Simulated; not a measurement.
# Ta_Zn (+1) in a 54-atom cell of ZnS (F-43m)

Aim: the structure, spin and electronic states of Ta_Zn in ZnS (F-43m) with charge +1. The model is a cell of 54 host atoms with 1 Zn taken out and 1 Ta put in.

Program: an electronic-structure code. Level of theory: plane-wave PAW DFT, r2SCAN; relaxation and single points of a defect supercell at fixed charge in a uniform background. Results are calculated unless marked as measured.

### Step 1. The structure

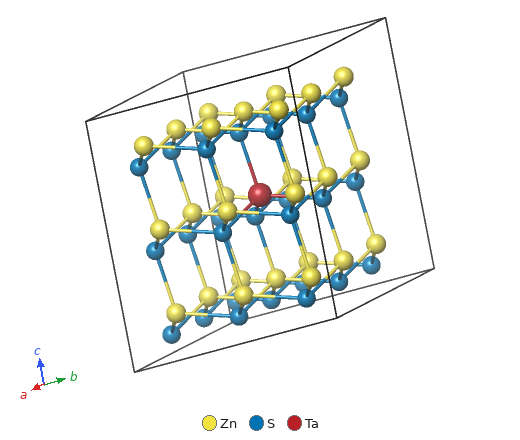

The cell as given, slightly off an axis (zinc yellow, sulfur blue, tantalum red).

The cell holds 54 atoms: 26 Zn, 27 S and 1 Ta. Cell: a = 11.435 Å, b = 11.435 Å, c = 11.435 Å, α = 60.0°, β = 60.0°, γ = 60.0°. It derives from ZnS (space group F-43m). Nearest the centre at fractional (0.667, 0.333, 0.667): Ta47 at 0.00 Å, S22 at 2.33 Å, S40 at 2.33 Å, S24 at 2.33 Å, S28 at 2.33 Å, Zn43 at 3.81 Å, Zn35 at 3.81 Å, Zn11 at 3.81 Å. The cell carries charge +1.

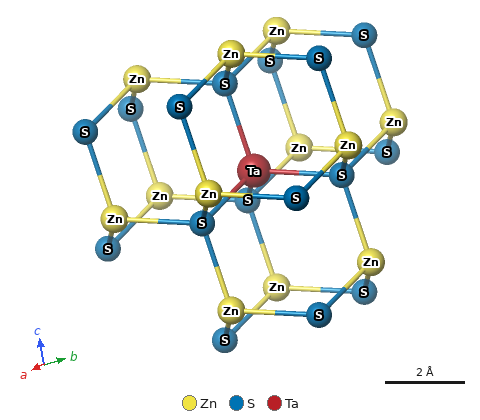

The atoms within 5 Å of the centre.

Coordinates:

```xyz
54
Lattice="0.0000 8.0855 8.0855 8.0855 0.0000 8.0855 8.0855 8.0855 0.0000" Properties=species:S:1:pos:R:3 pbc="T T T"
Zn    0.0000    0.0000    0.0000
S     4.0427    4.0427    4.0427
Zn    2.6952    2.6952    0.0000
S     6.7379    6.7379    4.0427
Zn    5.3903    5.3903    0.0000
S     9.4331    9.4331    4.0427
Zn    2.6952    0.0000    2.6952
S     6.7379    4.0427    6.7379
Zn    5.3903    2.6952    2.6952
S     9.4331    6.7379    6.7379
Zn    8.0855    5.3903    2.6952
S    12.1282    9.4331    6.7379
Zn    5.3903    0.0000    5.3903
S     9.4331    4.0427    9.4331
Zn    8.0855    2.6952    5.3903
S    12.1282    6.7379    9.4331
Zn   10.7806    5.3903    5.3903
S    14.8234    9.4331    9.4331
Zn    0.0000    2.6952    2.6952
S     4.0427    6.7379    6.7379
Zn    2.6952    5.3903    2.6952
S     6.7379    9.4331    6.7379
Zn    5.3903    8.0855    2.6952
S     9.4331   12.1282    6.7379
Zn    2.6952    2.6952    5.3903
S     6.7379    6.7379    9.4331
Zn    5.3903    5.3903    5.3903
S     9.4331    9.4331    9.4331
Zn    8.0855    8.0855    5.3903
S    12.1282   12.1282    9.4331
Zn    5.3903    2.6952    8.0855
S     9.4331    6.7379   12.1282
Zn    8.0855    5.3903    8.0855
S    12.1282    9.4331   12.1282
Zn   10.7806    8.0855    8.0855
S    14.8234   12.1282   12.1282
Zn    0.0000    5.3903    5.3903
S     4.0427    9.4331    9.4331
Zn    2.6952    8.0855    5.3903
S     6.7379   12.1282    9.4331
Zn    5.3903   10.7806    5.3903
S     9.4331   14.8234    9.4331
Zn    2.6952    5.3903    8.0855
S     6.7379    9.4331   12.1282
Zn    5.3903    8.0855    8.0855
S     9.4331   12.1282   12.1282
Ta    8.0855   10.7806    8.0855
S    12.1282   14.8234   12.1282
Zn    5.3903    5.3903   10.7806
S     9.4331    9.4331   14.8234
Zn    8.0855    8.0855   10.7806
S    12.1282   12.1282   14.8234
Zn   10.7806   10.7806   10.7806
S    14.8234   14.8234   14.8234
```

The host's dielectric constants go in as inputs: 6.09 for the electrons alone, 9.21 with the ions, computed on the host (DFPT, PBEsol, on the r2SCAN cell), and a cell off the functional's own equilibrium shifts the ionic part.

The cell's shortest repeat is 11.4 Å.

### Step 2. Relaxing the atoms, r2SCAN

Random displacements of about 0.05 Å break the site symmetry at the start, so that the relaxation can reach a distorted minimum if there is one. Forces are taken at one point at (¼, ¼, ¼). The cell holds 1 electron fewer than the neutral one, with a uniform background that keeps it neutral on the whole.

Input file qp1.relax/input.yaml:

```yaml
crystal:
  lattice:
    - [0.0, 2.69516123, 2.69516123]
    - [2.69516123, 0.0, 2.69516123]
    - [2.69516123, 2.69516123, 0.0]
  atoms:
    - { symbol: Zn, position: [0.0, 0.0, 0.0] }
    - { symbol: S, position: [0.75, 0.75, 0.75] }
  supercell: [3, 3, 3]
  defects: [{ substitution: { at: 46, symbol: Ta } }]
total_charge: 1
basis:
  ecutwfc: 500
  xc_grid: 2
hamiltonian:
  xc: r2scan
  pseudopotentials: { kind: paw, paw: { folder: soft_1 } }
kpoints:
  mp_grid: { grid: [1, 1, 1], shift: [0.25, 0.25, 0.25] }
scf:
  occupations: { method: fixed }
  max_iter: 80
output:
  forces: true
  charged_corrections: { epsilon: 6.09, static_epsilon: 9.21 }
relax:
  f_tol: 0.02
  max_steps: 80
  random_displacement: { amplitude: 0.05, seed: 7977 }
checkpoint:
  write: "../qp1.relax.run"
  compress: false
  write_wavefunctions: true
  write_every: 100000
```

Command:

```sh
dft run input.yaml --threads 8 --pin off --max-ram 15073MiB --backend cpu --events-out ev --progress --plain --runs-dir out
```

Numbers of over 12 decimals in the logs are rounded to 6 here.

Output:

```text
[... repeated set-up lines and file paths are left out, and long positions are rounded to six places ...]
Engine: dft, x86_64-unknown-linux-gnu
Pseudopotentials: kind: paw
Pseudopotential: Zn, paw, valence charge 12, recommended cutoff 500 eV (meta_gga), soft_1/Zn.paw
Pseudopotential: S, paw, valence charge 6, recommended cutoff 500 eV (meta_gga), soft_1/S.paw
Pseudopotential: Ta, paw, valence charge 13, recommended cutoff 500 eV (meta_gga), soft_1/Ta.paw
Functional definition: r2SCAN
  parameter k0 = 0.174
  parameter k1 = 0.065
  parameter a1 = 4.9479
  exchange = r2scan_x(k0 = k0, k1 = k1, a1 = a1)
  correlation = r2scan_c
Crystal: 54 atoms, lattice volume = 1057.178 Å³
Basis set: ecut = 500 eV, 26813 PW (Γ), exchange–correlation on 180×180×180 points (8 copies of the dense FFT grid, shifted against one another)
Bands: 297, of which v1, the nominal top of the filled ones, is band 243 counted from 1 (242 counted from 0)
Symmetry: 1 space group operations
k-points: 1
Non-local potential: Zn, projectors of the file, l = 0: 2, l = 1: 2, l = 2: 3, l = 3: 1
Non-local potential: S, projectors of the file, l = 0: 2, l = 1: 2, l = 2: 1
Non-local potential: Ta, projectors of the file, l = 0: 3, l = 1: 2, l = 2: 2, l = 3: 1
PAW form: soft (Blöchl's): semilocal exchange-correlation on the pseudo side does not see the compensation charge
PAW frozen core: Zn, regenerated for the run's functional (the file was generated under x = pbe(κ = 0.804, μ = 0.219515), c = pbe(β = 0.066725))
PAW frozen core: S, regenerated for the run's functional (the file was generated under x = pbe(κ = 0.804, μ = 0.219515), c = pbe(β = 0.066725))
PAW frozen core: Ta, regenerated for the run's functional (the file was generated under x = pbe(κ = 0.804, μ = 0.219515), c = pbe(β = 0.066725))
PAW one-centre angular grid: Zn, 590 points (default); XC on 160 Gauss nodes
PAW one-centre angular grid: S, 302 points (default); XC on 160 Gauss nodes
PAW one-centre angular grid: Ta, 590 points (default); XC on 160 Gauss nodes
Initial density: superposition of atomic densities (chi_scale 0.1, normalization cell, long waves kept (reshape's long-wave potential 0.07 eV rms))
Initial wavefunctions: pseudopotential atomic-orbital guess
Functional: x = r2scan, c = r2scan; τ floored in thin density (d = 2e-4 eV/Å³)
SCF iter   1: F=—  HF=-120927.684281 eV  |F-HF|=—  |Δ(HF+E_count)|=         —  Δρ=6.16e-2  dr2=2.62e1  dr2_τ=6.88e-1  ethr=3.10e-3  ⟨swp⟩=5.0  Hψ=1079  notcnv=0  defer=50
preconditioner: auto → Resta (q_TF=auto, 2.397 Å⁻¹)  ε∞=5.6  [insulator: Δε(μ)=0.035 eV  Ē_g=11.674 eV  n_scr=258 (ndim 8)  ℏωp=25.0 eV  f_vac=0.000  ε∞_Penn≈5.6]
SCF iter   2: F=—  HF=-120923.865556 eV  |F-HF|=—  |Δ(HF+E_count)|=    3.82e0  Δρ=2.35e-2  dr2=4.62e0  dr2_τ=4.01e-1  ethr=3.10e-3  ⟨swp⟩=3.0  Hψ=574  notcnv=0  defer=50
SCF iter   3: F=—  HF=-120923.864854 eV  |F-HF|=—  |Δ(HF+E_count)|=   7.02e-4  Δρ=1.78e-2  dr2=2.43e0  dr2_τ=2.03e-1  ethr=9.51e-4  ⟨swp⟩=2.0  Hψ=571  notcnv=0  defer=50
SCF iter   4: F=—  HF=-120923.855941 eV  |F-HF|=—  |Δ(HF+E_count)|=   8.91e-3  Δρ=1.24e-2  dr2=1.15e0  dr2_τ=1.64e-1  ethr=4.99e-4  ⟨swp⟩=3.0  Hψ=494  notcnv=0  defer=52
SCF iter   5: F=—  HF=-120923.901903 eV  |F-HF|=—  |Δ(HF+E_count)|=   4.60e-2  Δρ=1.02e-2  dr2=7.18e-1  dr2_τ=5.80e-2  ethr=2.37e-4  ⟨swp⟩=3.0  Hψ=495  notcnv=0  defer=52
SCF iter   6: F=—  HF=-120923.893326 eV  |F-HF|=—  |Δ(HF+E_count)|=   8.58e-3  Δρ=8.27e-3  dr2=5.11e-1  dr2_τ=2.69e-2  ethr=1.48e-4  ⟨swp⟩=3.0  Hψ=328  notcnv=0  defer=52
SCF iter   7: F=—  HF=-120923.906012 eV  |F-HF|=—  |Δ(HF+E_count)|=   1.27e-2  Δρ=1.12e-2  dr2=8.89e-1  dr2_τ=9.65e-2  ethr=1.05e-4  ⟨swp⟩=2.0  Hψ=493  notcnv=0  defer=52
SCF iter   8: F=—  HF=-120923.904020 eV  |F-HF|=—  |Δ(HF+E_count)|=   1.99e-3  Δρ=1.11e-2  dr2=8.59e-1  dr2_τ=2.34e-2  ethr=1.05e-4  ⟨swp⟩=2.0  Hψ=250  notcnv=0  defer=51
SCF iter   9: F=—  HF=-120923.879810 eV  |F-HF|=—  |Δ(HF+E_count)|=   2.42e-2  Δρ=5.36e-3  dr2=2.02e-1  dr2_τ=2.64e-2  ethr=1.05e-4  ⟨swp⟩=2.0  Hψ=250  notcnv=0  defer=51
SCF iter  10: F=—  HF=-120923.882083 eV  |F-HF|=—  |Δ(HF+E_count)|=   2.27e-3  Δρ=5.60e-3  dr2=2.17e-1  dr2_τ=1.60e-2  ethr=4.16e-5  ⟨swp⟩=2.0  Hψ=250  notcnv=0  defer=52
SCF iter  11: F=—  HF=-120923.881282 eV  |F-HF|=—  |Δ(HF+E_count)|=   8.01e-4  Δρ=3.34e-3  dr2=7.76e-2  dr2_τ=2.24e-3  ethr=4.16e-5  ⟨swp⟩=1.0  Hψ=248  notcnv=0  defer=51
SCF iter  12: F=—  HF=-120923.882579 eV  |F-HF|=—  |Δ(HF+E_count)|=   1.30e-3  Δρ=4.97e-3  dr2=1.75e-1  dr2_τ=1.48e-2  ethr=1.60e-5  ⟨swp⟩=2.0  Hψ=250  notcnv=0  defer=51  recentre
SCF iter  13: F=—  HF=-120923.881068 eV  |F-HF|=—  |Δ(HF+E_count)|=   1.51e-3  Δρ=1.44e-3  dr2=1.46e-2  dr2_τ=1.22e-3  ethr=1.60e-5  ⟨swp⟩=1.0  Hψ=248  notcnv=0  defer=49
SCF iter  14: F=—  HF=-120923.881370 eV  |F-HF|=—  |Δ(HF+E_count)|=   3.02e-4  Δρ=5.36e-4  dr2=2.02e-3  dr2_τ=4.68e-4  ethr=3.00e-6  ⟨swp⟩=1.0  Hψ=248  notcnv=0  defer=49
SCF iter  15: F=—  HF=-120923.882214 eV  |F-HF|=—  |Δ(HF+E_count)|=   8.44e-4  Δρ=1.50e-3  dr2=1.60e-2  dr2_τ=8.54e-4  ethr=4.15e-7  ⟨swp⟩=1.0  Hψ=297  notcnv=0  defer=49  recentre
SCF iter  16: F=—  HF=-120923.882216 eV  |F-HF|=—  |Δ(HF+E_count)|=   1.24e-6  Δρ=1.49e-3  dr2=1.58e-2  dr2_τ=1.35e-3  ethr=4.15e-7  ⟨swp⟩=2.0  Hψ=491  notcnv=0  defer=49
SCF iter  17: F=—  HF=-120923.882289 eV  |F-HF|=—  |Δ(HF+E_count)|=   7.31e-5  Δρ=1.96e-3  dr2=2.69e-2  dr2_τ=1.79e-3  ethr=4.15e-7  ⟨swp⟩=1.0  Hψ=248  notcnv=0  defer=49
SCF iter  18: F=—  HF=-120923.882141 eV  |F-HF|=—  |Δ(HF+E_count)|=   1.48e-4  Δρ=3.35e-4  dr2=7.92e-4  dr2_τ=8.44e-5  ethr=4.15e-7  ⟨swp⟩=1.0  Hψ=248  notcnv=0  defer=49
SCF iter  19: F=—  HF=-120923.882149 eV  |F-HF|=—  |Δ(HF+E_count)|=   7.90e-6  Δρ=4.36e-4  dr2=1.35e-3  dr2_τ=9.47e-5  ethr=1.63e-7  ⟨swp⟩=1.0  Hψ=248  notcnv=0  defer=49
SCF iter  20: F=—  HF=-120923.882143 eV  |F-HF|=—  |Δ(HF+E_count)|=   5.58e-6  Δρ=2.06e-4  dr2=3.01e-4  dr2_τ=1.83e-5  ethr=1.63e-7  ⟨swp⟩=1.0  Hψ=248  notcnv=0  defer=49
SCF iter  21: F=—  HF=-120923.882142 eV  |F-HF|=—  |Δ(HF+E_count)|=   1.50e-6  Δρ=5.61e-5  dr2=2.24e-5  dr2_τ=1.44e-6  ethr=6.19e-8  ⟨swp⟩=1.0  Hψ=248  notcnv=0  defer=49
SCF iter  22: F=-120923.882140 eV  HF=-120923.882142 eV  |F-HF|=1.79e-6  |Δ(HF+E_count)|=   8.98e-8  Δρ=2.93e-5  dr2=6.00e-6  dr2_τ=4.64e-7  ethr=2.06e-9  ⟨swp⟩=2.0  Hψ=792  notcnv=0
SCF 1 converged in 22 iterations: F = -120923.882140 eV  dr2 = 6.00e-6
  greatest PAW one-centre occupation: 0.999 electrons in one spin orbital (limit 2), on the Ta atom at site 46 (counted from 0), in its partial waves of l = 0
[...]
SCF iter  24: F=—  HF=-120924.711182 eV  |F-HF|=—  |Δ(HF+E_count)|=   1.34e-8  Δρ=2.46e-5  dr2=4.27e-6  dr2_τ=3.26e-7  ethr=4.51e-10  ⟨swp⟩=1.0  Hψ=248  notcnv=0  defer=49
SCF iter  25: F=—  HF=-120924.711182 eV  |F-HF|=—  |Δ(HF+E_count)|=   1.09e-8  Δρ=3.70e-5  dr2=9.70e-6  dr2_τ=4.17e-7  ethr=4.51e-10  ⟨swp⟩=1.0  Hψ=248  notcnv=0  defer=49  recentre
SCF iter  26: F=—  HF=-120924.711182 eV  |F-HF|=—  |Δ(HF+E_count)|=   3.10e-8  Δρ=6.99e-6  dr2=3.46e-7  dr2_τ=4.17e-9  ethr=4.51e-10  ⟨swp⟩=1.0  Hψ=248  notcnv=0  defer=49
SCF iter  27: F=—  HF=-120924.711182 eV  |F-HF|=—  |Δ(HF+E_count)|=   8.89e-9  Δρ=1.53e-5  dr2=1.67e-6  dr2_τ=1.34e-7  ethr=7.12e-11  ⟨swp⟩=1.0  Hψ=248  notcnv=0  defer=49  recentre
SCF iter  28: F=—  HF=-120924.711182 eV  |F-HF|=—  |Δ(HF+E_count)|=   3.90e-9  Δρ=1.01e-5  dr2=7.29e-7  dr2_τ=5.76e-8  ethr=7.12e-11  ⟨swp⟩=1.0  Hψ=248  notcnv=0  defer=49
SCF iter  29: F=—  HF=-120924.711182 eV  |F-HF|=—  |Δ(HF+E_count)|=  1.31e-10  Δρ=1.19e-5  dr2=9.99e-7  dr2_τ=4.56e-8  ethr=7.12e-11  ⟨swp⟩=1.0  Hψ=248  notcnv=0  defer=49
SCF iter  30: F=—  HF=-120924.711182 eV  |F-HF|=—  |Δ(HF+E_count)|=   3.00e-9  Δρ=4.64e-6  dr2=1.52e-7  dr2_τ=5.21e-9  ethr=7.12e-11  ⟨swp⟩=1.0  Hψ=248  notcnv=0  defer=49
SCF iter  31: F=—  HF=-120924.711182 eV  |F-HF|=—  |Δ(HF+E_count)|=  4.07e-10  Δρ=4.65e-6  dr2=1.54e-7  dr2_τ=1.30e-8  ethr=2.06e-11  ⟨swp⟩=3.0  Hψ=545  notcnv=0
SCF iter  32: F=—  HF=-120924.711182 eV  |F-HF|=—  |Δ(HF+E_count)|=   1.08e-9  Δρ=8.63e-6  dr2=5.28e-7  dr2_τ=2.35e-8  ethr=3.13e-11  ⟨swp⟩=1.0  Hψ=248  notcnv=0  defer=49  recentre
SCF iter  33: F=—  HF=-120924.711182 eV  |F-HF|=—  |Δ(HF+E_count)|=  1.75e-10  Δρ=7.19e-6  dr2=3.66e-7  dr2_τ=2.03e-8  ethr=3.13e-11  ⟨swp⟩=1.0  Hψ=248  notcnv=0  defer=49
SCF iter  34: F=—  HF=-120924.711182 eV  |F-HF|=—  |Δ(HF+E_count)|=  9.90e-10  Δρ=4.46e-6  dr2=1.41e-7  dr2_τ=7.22e-9  ethr=3.13e-11  ⟨swp⟩=1.0  Hψ=248  notcnv=0  defer=49
SCF iter  35: F=—  HF=-120924.711182 eV  |F-HF|=—  |Δ(HF+E_count)|=  1.46e-11  Δρ=4.10e-6  dr2=1.19e-7  dr2_τ=7.87e-9  ethr=2.06e-11  ⟨swp⟩=2.0  Hψ=544  notcnv=0
SCF iter  36: F=—  HF=-120924.711182 eV  |F-HF|=—  |Δ(HF+E_count)|=  2.91e-11  Δρ=4.30e-6  dr2=1.31e-7  dr2_τ=9.26e-9  ethr=2.45e-11  ⟨swp⟩=1.0  Hψ=248  notcnv=0  defer=49
SCF iter  37: F=-120924.711182 eV  HF=-120924.711182 eV  |F-HF|=2.29e-8  |Δ(HF+E_count)|=  2.62e-10  Δρ=3.25e-6  dr2=7.50e-8  dr2_τ=5.38e-9  ethr=2.06e-11  ⟨swp⟩=1.0  Hψ=549  notcnv=0
SCF 7 converged in 37 iterations: F = -120924.711182 eV  dr2 = 7.50e-8
relax step   7: F+E_penalty+E_count = -120924.71118161 eV  Δ(F+E_penalty+E_count) = -1.699e-3 eV  max|allowed force component| = 1.100e-2 eV/Å  Δτ_max = 0.0094 Å  (37 SCF iters, accepted)
NSCF: frozen V_eff on 1 k-points
the band table was solved once a step of the walk had ended and its energy, with any forces and stress, was formed, with the checks that follow a solve (1342 applications of the Hamiltonian). They found nothing against the state; [...]
iter 1 solved again at ethr=1.85e-11 eV; its pass at ethr=3.10e-3 eV (dr2=9.01e-8 eV) is discarded
SCF iter   1: F=—  HF=-120924.711182 eV  |F-HF|=—  |Δ(HF+E_count)|=         —  Δρ=3.25e-6  dr2=7.50e-8  dr2_τ=5.38e-9  ethr=1.85e-11  ⟨swp⟩=1.0  Hψ=826  notcnv=0
SCF iter   2: F=—  HF=-120924.711182 eV  |F-HF|=—  |Δ(HF+E_count)|=   9.59e-8  Δρ=5.47e-5  dr2=2.13e-5  dr2_τ=1.69e-6  ethr=1.54e-11  ⟨swp⟩=4.0  Hψ=788  notcnv=0  recentre
SCF iter   3: F=-120924.711182 eV  HF=-120924.711182 eV  |F-HF|=5.82e-11  |Δ(HF+E_count)|=   9.63e-8  Δρ=1.30e-7  dr2=1.24e-10  dr2_τ=9.09e-12  ethr=1.54e-11  ⟨swp⟩=2.0  Hψ=793  notcnv=0
SCF 8 converged in 3 iterations: F = -120924.711182 eV  dr2 = 1.24e-10
NSCF: frozen V_eff on 1 k-points
the band table was solved once a step of the walk had ended and its energy, with any forces and stress, was formed, with the checks that follow a solve (912 applications of the Hamiltonian). They found nothing against the state; [...]
SCF converged after 3 iterations
Free energy (F): -120924.711182 eV
Harris-Foulkes:  -120924.711182 eV  (|F-HF|=5.82e-11)
Internal energy: -120924.711182 eV  (E = F + TS)
E sigma→0 (E₀):  -120924.711182 eV
Fermi energy:    7.915948 eV
--- Per-component energies (eV) ---
  E_band       = -226.938515
  E_kinetic    = 7050.689472
  E_local      = -60006.754831  (includes V_loc(G=0)·N_el)
  E_nonlocal   = 22399.289018
  E_hartree    = 22923.283849
  E_xc         = -4385.320089
  E_vxc        = -3991.308063  (∫ρ·V_xc dr)
  E_paw        = -74815.906718  (= ΣΔE_a)
  E_vpaw       = -11719.164251  (= ΣTr[D̂ρ^β])
  E_aug_tail   = 0.001879  (compensation charges beyond the density's cutoff)
  E_vtau       = 193.740620  (kinetic-family band-sum trace: ∫τ·v_τ [+ j·A + Jᵃ·Aᵃ] dr)
  E_ewald      = -34081.525483
  E_core_change = -8.468278  (= ΣΔE_core)
  E_smearing   = -0.000000  (= −TS)
  E_closure    = 0.000000  (closes the sum)
  E_deformation_potential = 12.156401  (in the stress; not in F)
  Σ components = -120924.711182   (vs F -120924.711182, Δ=0.00e0)
--- Forces (eV/Å), atoms counted from 1 ---
  atom   1  Zn    -0.00186362    -0.00222254     0.00002494
  atom   2  S     -0.00326775     0.00023144    -0.00148608
  [... 8 atoms left out ...]
  atom  11  Zn    -0.00849682    -0.00034190    -0.00428619
  [... 10 atoms left out ...]
  atom  22  S      0.00387054    -0.00309146    -0.00446065
  [... 1 atom left out ...]
  atom  24  S     -0.00747654     0.00111840    -0.00331171
  atom  25  Zn     0.00564367    -0.00010750    -0.00588745
  [... 2 atoms left out ...]
  atom  28  S     -0.00411620    -0.00569594    -0.00194961
  [... 6 atoms left out ...]
  atom  35  Zn     0.00169916    -0.00079108     0.00030262
  [... 4 atoms left out ...]
  atom  40  S     -0.00157944     0.00463608     0.00047281
  [... 2 atoms left out ...]
  atom  43  Zn    -0.00125749     0.00064293    -0.00282953
  [... 3 atoms left out ...]
  atom  47  Ta     0.00533767    -0.00103252    -0.00181354
  [... 5 atoms left out ...]
  atom  53  Zn    -0.00193566    -0.00197229    -0.00279799
  [... 1 atom left out ...]
  max |Σ_I F_I| component: 7.58e-4 eV/Å
--- Charged-cell corrections in eV (Makov–Payne, q = +1.000 e, ε = 9.210) ---
  F (periodic)     = -120924.711182  (uncorrected; the corrections below are reported, never added to it)
  E_corr1          = +0.221642  (monopole, q²α_M/2εL)
  F Makov-Payne    = -120924.489539  (F + E_corr1; no measured alignment; for a localised charge, not one spread in a band: unchecked)
  no potential alignment in this run, which stands beside a crystal: run the host's input off dft write-host-input, and read the two finished runs by dft place-levels (neither reads a slab, a wire or a sheet, whose cell leaves a vacuum)
--- Band table (eV) ---
  k-point 0: bands = ["-62.8385", "-28.8126", "-28.7901", "-28.7858", [... 289 left out ...] "12.8897", "12.9185", "12.9281", "12.9308"]
--- Relaxed structure (7 steps of the walk, 5 accepted, 0 SCFs on fresh bases) ---
  F+E_penalty+E_count = -120924.71118161 eV   max|allowed force component| = 1.100e-2 eV/Å
  atoms:
    - { symbol: Zn, position: [0.000843, -0.000847, -0.000142] }
    - { symbol: S, position: [0.249256, 0.249802, 0.251043] }
    [... 8 atoms left out ...]
    - { symbol: Zn, position: [0.003298, 0.334535, 0.668747] }
    [... 10 atoms left out ...]
    - { symbol: S, position: [0.583156, 0.249606, 0.582753] }
    [... 1 atom left out ...]
    - { symbol: S, position: [0.581997, 0.250061, 0.919425] }
    - { symbol: Zn, position: [0.326872, 0.334526, 0.003160] }
    [... 2 atoms left out ...]
    - { symbol: S, position: [0.583636, 0.586478, 0.581446] }
    [... 6 atoms left out ...]
    - { symbol: Zn, position: [0.327825, 0.667930, 0.668251] }
    [... 4 atoms left out ...]
    - { symbol: S, position: [0.920062, 0.248257, 0.583007] }
    [... 2 atoms left out ...]
    - { symbol: Zn, position: [0.668043, 0.335724, 0.002802] }
    [... 3 atoms left out ...]
    - { symbol: Ta, position: [0.667627, 0.333993, 0.666940] }
    [... 5 atoms left out ...]
    - { symbol: Zn, position: [0.669235, 0.669934, 0.667476] }
    [... 1 atom left out ...]
```

Elapsed: 6.5 min, on 8 threads of Intel Xeon Platinum 8259CL at 2.50GHz (Skylake/Cascade Lake), shared host; peak memory 3.1 GiB.

[end of part 1 of 2]

[Logs are printed without paths, hosts, clocks, repeated set-up lines and the standing remarks that a program may print on its own settings, such as how far it seeks lower states.]

[Hosts, paths, dates, database ids (printed as entryN), source tags and the programs' standing remarks are cut or masked in the printed files.]

[A defect's name tells the site on which it was built; relaxed atoms can leave that site.]

[For some hosts the program warned that the k-mesh of the response run may be too coarse for force constants and the static dielectric constant; such warnings are not shown here.]
